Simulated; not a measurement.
# F_O in Al2O3 (R-3c), charge +1, part 2 of 2

How does the lattice of Al2O3 (R-3c) respond to F_O at charge +1, and which states lie at the filling edge? The model is a cell of 80 host atoms with 1 O taken out and 1 F put in.

Plane-wave PAW DFT, PBEsol; relaxation and single points of a defect supercell at fixed charge in a uniform background.

So far: Starting point; Relaxation, PBEsol.

## (3) Levels and charges at this geometry

Level of this step: plane-wave PAW DFT, PBEsol; single point of a charged defect supercell on the structure relaxed with PBEsol.

This run also reports how far each state near the gap is spread.

The input, qp1.point/input.yaml:

```yaml
crystal:
  checkpoint: "../qp1.relax.run"
  host: checkpoint
total_charge: 1
basis:
  ecutwfc: 420
  xc_grid: 2
hamiltonian:
  xc: pbesol
kpoints:
  mp_grid: { grid: [1, 1, 1], shift: [0.25, 0.25, 0.25] }
scf:
  occupations: { method: fixed }
  max_iter: 60
output:
  forces: true
  eigenvalues: true
  charged_corrections:
    epsilon: [3.3, 3.3, 3.26]
    static_epsilon: [9.72, 9.72, 11.81]
    defect_position: [0.625, 0.278073, 0.471927]
  eigenstates: { localisation: true }
  populations: true
  band_densities: [{ bands: [v1, v1] }, { bands: [c1, c1] }]
  write_density: true
  write_potential: true
  volumetric_format: npy
checkpoint:
  read: "../qp1.relax.run"
  write: "../qp1.point.run"
  compress: false
  write_wavefunctions: false
  write_every: 100000
```

Started as:

```bash
$ dft run input.yaml --threads 2 --pin off --max-ram 3768MiB --backend cpu --events-out ev --progress --plain --runs-dir out
```

Numbers of over 12 decimals in the logs are rounded to 6 here.

The program printed:

```text
[...]
Warning: at least one further symmetry operation maps every atom of the structure, as the run holds it, onto an atom to within 2.79e-5 (fractional), and is not used: no operation is sought that the atoms, as the run holds them, miss by more than 2.00e-5, [...]
crystal.checkpoint: the structure is that of <dir>, a `relax` run, at its step 5: its result, under pbesol at a charge of 1 e; 80 atoms read, 0 with a starting moment; crystal.structure_sha256 for this input is
[...]
Crystal: 80 atoms, lattice volume = 684.980 Å³
Basis set: ecut = 420 eV, 13367 PW (Γ), exchange–correlation on 144×144×144 points (8 copies of the dense FFT grid, shifted against one another)
Bands: 272, of which v1, the nominal top of the filled ones, is band 192 counted from 1 (191 counted from 0)
Symmetry: 1 space group operations
[...]
k-points: 1
[...]
SCF iter   1: F=—  HF=-44079.815966 eV  |F-HF|=—  |Δ(HF+E_count)|=         —  Δρ=1.51e-6  dr2=1.11e-8  ethr=9.11e-12  ⟨swp⟩=3.0  Hψ=638  notcnv=0
[...]
SCF iter   2: F=-44079.815966 eV  HF=-44079.815966 eV  |F-HF|=2.04e-10  |Δ(HF+E_count)|=   1.90e-9  Δρ=4.92e-7  dr2=1.69e-9  ethr=2.89e-12  ⟨swp⟩=7.0  Hψ=1213  notcnv=0
SCF 1 converged in 2 iterations: F = -44079.815966 eV  dr2 = 1.69e-9
[...]
SCF converged after 2 iterations
Free energy (F): -44079.815966 eV
[...]
Internal energy: -44079.815966 eV  (E = F + TS)
E sigma→0 (E₀):  -44079.815966 eV
Fermi energy:    7.489831 eV
[...]
--- Forces (eV/Å), atoms counted from 1 ---
  atom   1  Al    -0.00034225    -0.00005023     0.00009700
  atom   2  Al     0.00212449    -0.00012993     0.00186988
  [... 13 atoms left out ...]
  atom  16  O     -0.00066485    -0.00053658     0.00014196
  [... 1 atom left out ...]
  atom  18  O     -0.00008243     0.00014986    -0.00084611
  [... 22 atoms left out ...]
  atom  41  Al    -0.00150393    -0.00247835    -0.00196472
  [... 7 atoms left out ...]
  atom  49  F     -0.00094245     0.00066178     0.00044671
  [... 3 atoms left out ...]
  atom  53  Al    -0.00049218    -0.00088495     0.00093967
  atom  54  Al     0.00101307    -0.00039407    -0.00027647
  [... 2 atoms left out ...]
  atom  57  O     -0.00031909     0.00123094    -0.00044175
  atom  58  O      0.00003740     0.00035887     0.00048975
  [... 21 atoms left out ...]
  atom  80  O      0.00083521     0.00044971    -0.00008615
  max |Σ_I F_I| component: 1.01e-5 eV/Å
[...]
F Makov-Payne    = n/a  (the rows are of the electrons' constant alone; dft place-levels tells what screens the charge)
[...]
--- Band table (eV) ---
[...]
--- Löwdin populations: 80 sites ---
  site symbol       q [e]
     0     Al      1.7215
     1     Al      1.7058
  [... 13 atoms left out ...]
    15      O      6.7700
  [... 1 atom left out ...]
    17      O      6.7699
  [... 22 atoms left out ...]
    40     Al      1.7058
  [... 7 atoms left out ...]
    48      F      7.3768
  [... 3 atoms left out ...]
    52     Al      1.7021
    53     Al      1.7022
  [... 2 atoms left out ...]
    56      O      6.7760
    57      O      6.7699
  [... 21 atoms left out ...]
    79      O      6.7700
  spilling = 0.007958 (of n_electrons = 384.000000)
--- Band densities, each state counted as filled ---
  window                                       electrons  max residual (eV)  cut levels
  bands: [v1, v1]                               2.000000             1.5e-9           0
  bands: [c1, c1]                               2.000000             5.2e-5           0
```

Wall time 16 s (2 threads of Arm Neoverse V2, shared host); peak memory 1.2 GiB; 32 s of CPU time.

States next to the filling edge at the first k-point, on the run's own zero (eigenstates.tsv). The participation number counts the atoms that a state is spread over, of 80; bands count from 0.

| spin | band | energy (eV) | occupation | participation | largest share on | share |
| --- | --- | --- | --- | --- | --- | --- |
| both | 186 | 7.276 | 2.00 | 33.7 | O38 | 0.07 |
| both | 187 | 7.286 | 2.00 | 37.9 | O27 | 0.06 |
| both | 188 | 7.320 | 2.00 | 42.3 | O19 | 0.04 |
| both | 189 | 7.337 | 2.00 | 33.7 | O67 | 0.06 |
| both | 190 | 7.484 | 2.00 | 46.6 | O10 | 0.04 |
| both | 191 | 7.490 | 2.00 | 46.2 | O59 | 0.03 |
| both | 192 | 13.739 | 0.00 | 74.3 | F49 | 0.03 |
| both | 193 | 15.204 | 0.00 | 67.0 | F49 | 0.05 |
| both | 194 | 15.977 | 0.00 | 33.5 | F49 | 0.11 |
| both | 195 | 16.427 | 0.00 | 67.8 | Al53 | 0.03 |
| both | 196 | 16.513 | 0.00 | 72.5 | Al53 | 0.03 |

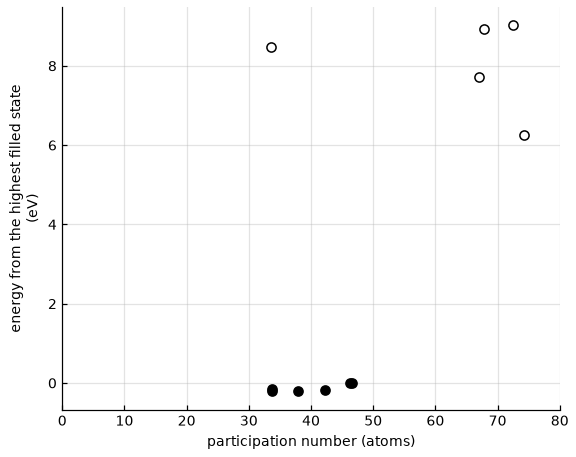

States next to the filling edge at the first k-point: energy against spread. Filled marks are occupied, open marks empty.

Under PBEsol at one point at (¼, ¼, ¼), the highest filled state is spread over 46 of 80 atoms, and the lowest empty one, 6.25 eV above it, is spread over 74 of 80 atoms.

Valence electrons by atom (Löwdin), nearest atoms first, with the excess over far atoms of the same element, which can also hold differences between inequivalent host sites (the log counts sites from 0):

```csv
atom,distance from the centre (Å),electrons,excess
F49,0.11,7.377,-
Al41,1.99,1.706,-0.019
Al2,2.01,1.706,-0.019
Al54,2.09,1.702,-0.023
Al53,2.10,1.702,-0.023
O80,2.48,6.770,-0.005
O16,2.48,6.770,-0.005
O58,2.59,6.770,-0.005
```

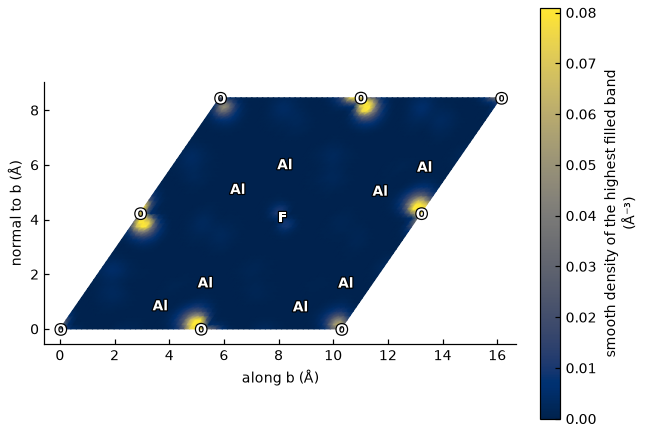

Smooth density of the highest filled band in the bc plane at fractional x = 0.625, through the centre, with atoms of Al and F and O within 0.45 Å of it.

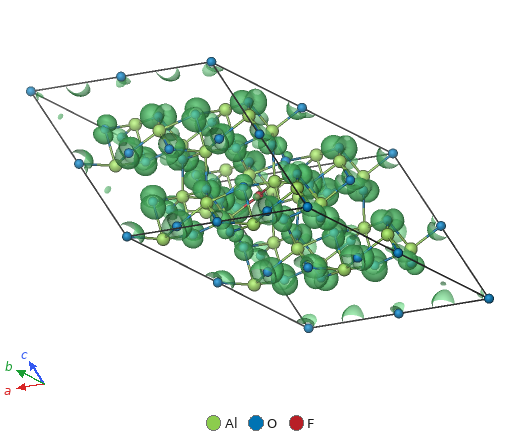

Surface of smooth density of the highest filled band = 0.0076 Å⁻³, which holds about 70 % of the integral of its size. Bonds to atoms that aren't drawn are left out.

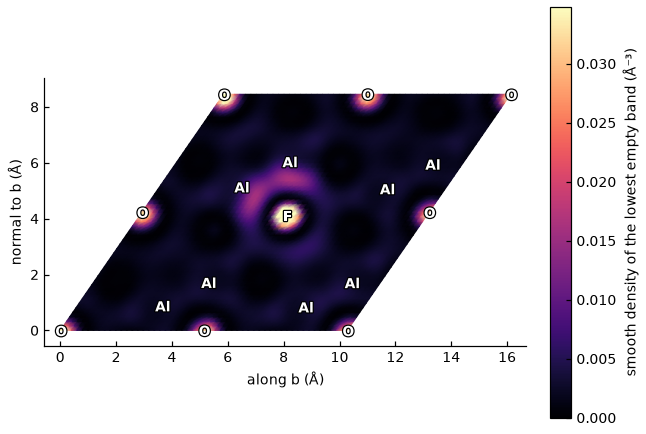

Smooth density of the lowest empty band in the bc plane at fractional x = 0.625, through the centre, with atoms of Al and F and O within 0.45 Å of it.

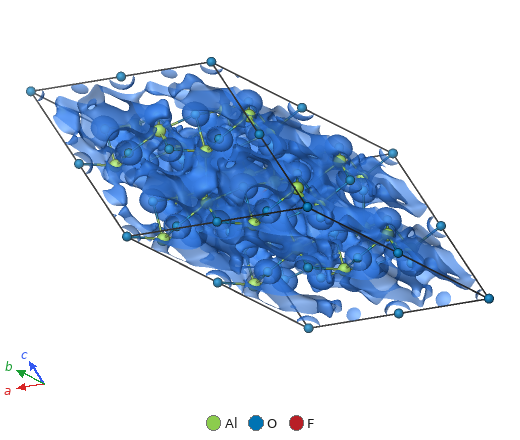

Surface of smooth density of the lowest empty band = 0.0026 Å⁻³, which holds about 70 % of the integral of its size. Bonds to atoms that aren't drawn are left out.

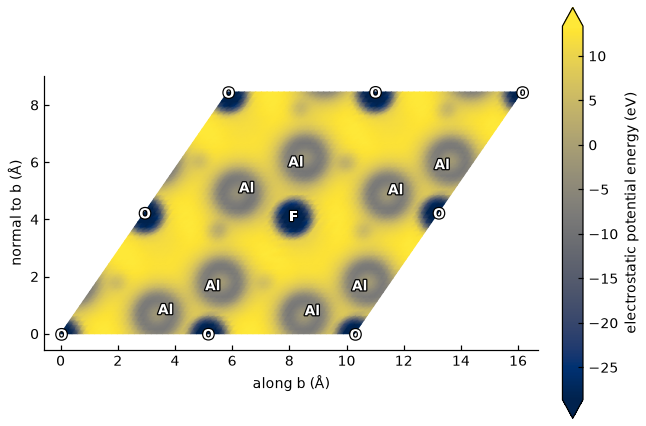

Electrostatic potential energy in the bc plane at fractional x = 0.625, through the centre, with atoms of Al and F and O within 0.45 Å of it. With pseudopotentials it is smooth inside the atoms' cores, unlike the true potential.

From the caveats of place-levels on the PBEsol run of this state at one point at (¼, ¼, ¼), each cut to its opening words:

- charge +1: how wide its charge is, is not read beside other atoms or cores, and a band state would take no correction

## (4) Summary of results

| Quantity | Value |
| --- | --- |
| charge | +1 |
| total moment | none, the run has no spin polarisation |
| energy gained in the first finished relaxation of this state as set up | 5.24 eV, from the randomly displaced start |
| largest displacement from the ideal sites | 0.14 Å |
| neighbours of F49 | Al 1.95, Al 1.95, Al 2.18, Al 2.18, O 2.58, O 2.58, O 2.62, O 2.62 Å |
| correction by place-levels, image charge and alignment (PBEsol) | 0.22 eV |
| move of F49 off its site | 0.12 Å |
| highest filled state at the first k-point | spread over 46 of 80 atoms |
| lowest empty state at the first k-point | 6.25 eV above it, spread over 74 of 80 atoms |

At charge +1 the cell relaxes by 5.24 eV from its start (a figure that depends in part on that start) in its first finished relaxation; after the last one (PBEsol) atoms stand up to 0.14 Å from the ideal sites; at the first k-point the highest filled state is spread over 46 of 80 atoms and the lowest empty one lies 6.25 eV above it. place-levels (PBEsol) holds charge +1 at 0 μB, and puts (+1/0) at 5.95 eV above the valence top, with a gap of 6.03 eV. The energy fell by 5.238 eV from the randomly displaced start; against the sites as typed, Al41 ends farthest off, by 0.14 Å, once the mean shift is taken out. Keep in mind: one k-point off the zone centre stands for the whole zone; PBEsol makes the gap too small and tends to spread out bound carriers.

[Logs are printed without paths, hosts, clocks, repeated set-up lines and the standing remarks that a program may print on its own settings, such as how far it seeks lower states.]

[Hosts, paths, dates, database ids (printed as entryN), source tags and the programs' standing remarks are cut or masked in the printed files.]

[A defect's name tells the site on which it was built; relaxed atoms can leave that site.]

[For some hosts the program warned that the k-mesh of the response run may be too coarse for force constants and the static dielectric constant; such warnings are not shown here.]
